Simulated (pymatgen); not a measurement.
# Diffraction lines of CdF₂

CdF₂ in the cubic space group Fm3̄m; a = 5.388 Å. The X-ray powder pattern was calculated from the crystal structure from 5° to 90° for Cu Kα radiation (1.5418 Å) (kinematic theory, neutral, spherical atoms, the atoms at rest). Lines under 1 % of the strongest are left out.

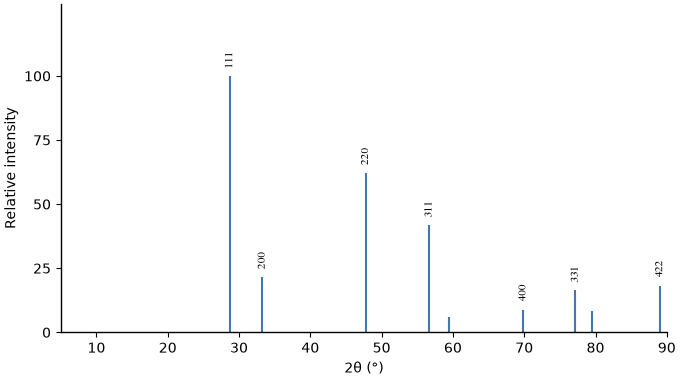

The strongest line is (111) at 2θ = 28.70°, which by Bragg's law belongs to a spacing of 3.111 Å. The next strongest, (220) at 47.74°, reaches 62 % of it. Mixed indices such as (100) or (110) don't occur, because the cell is face-centred. In a cubic cell a = d√(h² + k² + l²); (331) at 77.17° has d = 1.2361 Å and so gives a = 1.2361 × √19 = 5.388 Å.

Measured cost: 2.5 s on 1 thread of Arm Neoverse N1, shared host (pymatgen, X-ray powder pattern, CdF2).
